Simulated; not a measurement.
System: TiPbO3 (P4mm).

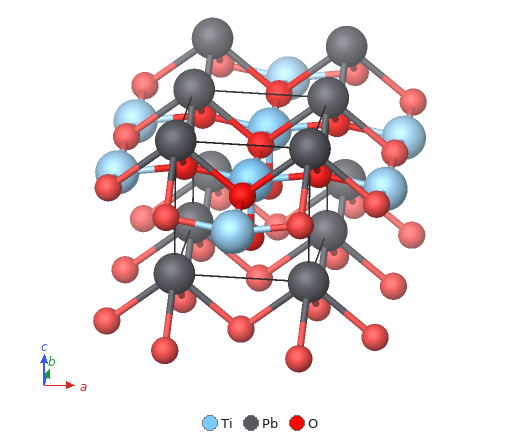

The structure (titanium blue, lead dark grey, oxygen red). 1×2×1 cells are drawn. Some periodic images of atoms are drawn too.

```cif
data_structure
_symmetry_space_group_name_H-M 'P 1'
_symmetry_Int_Tables_number 1
_cell_length_a 3.8992
_cell_length_b 3.8992
_cell_length_c 4.1499
_cell_angle_alpha 90.000
_cell_angle_beta 90.000
_cell_angle_gamma 90.000
_cell_volume 63.09
loop_
_atom_site_label
_atom_site_type_symbol
_atom_site_fract_x
_atom_site_fract_y
_atom_site_fract_z
_atom_site_occupancy
Ti1 Ti 0.50000 0.50000 0.53820 1
Pb2 Pb 0.00000 0.00000 0.00000 1
O3 O 0.50000 0.50000 0.11300 1
O4 O 0.50000 0.00000 0.61500 1
O5 O 0.00000 0.50000 0.61500 1
```

The cell and positions come from the Crystallography Open Database and are kept as given unless a step says otherwise. Spin-orbit coupling is left out unless a run names it. PAW set soft_2, made with PBE.

Gaps computed with an electronic-structure code without a self-energy: LDA 1.70 eV, LDA+SOC 1.68 eV, r2SCAN 2.08 eV, HSE06 2.95 eV and PBE0 3.67 eV. The mean ε∞ by LDA perturbation theory is 7.19.

Q: Estimate the G0W0@LDA gap with 4×4×4 mesh, 499 empty bands, screening to 230 eV, default PAW files.

About 3.39 eV: on its mesh the run moves the gap from 1.70 eV by +1.69 eV. Among the scalar-relativistic levels given, PBE0 is nearest (+0.28 eV). One-shot corrections scale roughly with one over ε∞, here 0.14. Bands and cutoff are finite, so the gap is not at the basis limit. The miss can reach some tenths of an eV and take either sign; the mesh is an error of its own. The 4×4×4 mesh is coarse for this cell (its supercell is 16 Å along the shortest edge). The RPA ε∞ on it, from the LDA start, is 6.76 and 7.34; such meshes misread the long-range screening, most where the gap is narrow. The many-body steps are scalar-relativistic: spin-orbit coupling is not in them.

Wall times in the study that this comes from, which may hold more runs than are used here (TiPbO3, 5 atoms), all on 1 × NVIDIA H100 80GB HBM3 (shared by up to 6 runs) with 3 threads of AMD EPYC 7R13 (Zen 3), shared host:

| run | level | k-mesh | cutoff | empty bands | screening cutoff | frequencies | runs | wall time |
| --- | --- | --- | --- | --- | --- | --- | --- | --- |
| SCF and bands | LDA | 6×6×6 | 420 eV | – | – | – | 1 | 4.1 s |
| G0W0 | LDA | 4×4×4 | 420 eV to 930 eV | 82 to 740 | 69 eV to 299 eV | contour deformation; plasmon pole | 7 | 9.1 to 58 s each |
| SCF and bands | HSE06 | 4×4×4 | 420 eV | – | – | – | 1 | 14 s |
| SCF and bands | r2SCAN | 6×6×6 | 500 eV | – | – | – | 1 | 4.3 s |
| SCF and bands | LDA, spin-orbit | 6×6×6 | 420 eV | – | – | – | 1 | 7.3 s |
| G0W0 | HSE06 | 4×4×4 | 420 eV | 499 | 230 eV | contour deformation | 1 | 55 s |
| SCF and optical response | LDA | 6×6×6 | 420 eV | – | – | – | 1 | 16 s |
| dielectric response | LDA | 6×6×6 | 420 eV | – | – | – | 1 | 16 s |
| SCF and bands | PBE0 | 4×4×4 | 420 eV | – | – | – | 1 | 11 s |
| G0W0 | r2SCAN | 4×4×4 | 500 eV | 499 | 230 eV | contour deformation | 1 | 39 s |

[Paths, hosts, dates, memory and timing lines, banners, echoed tables and standing remarks are left out of the program output.]

[Logs are printed without paths, hosts, clocks, repeated set-up lines and the standing remarks that a program may print on its own settings, such as how far it seeks lower states.]

[Runs of the session that timed out or met a known fault of the program may be left out.]

[Cells called generated may have been cut or substituted from an entry of the Crystallography Open Database or the Materials Project.]

[Hosts, paths, dates, database ids (printed as entryN), source tags and the programs' standing remarks are cut or masked in the printed files.]
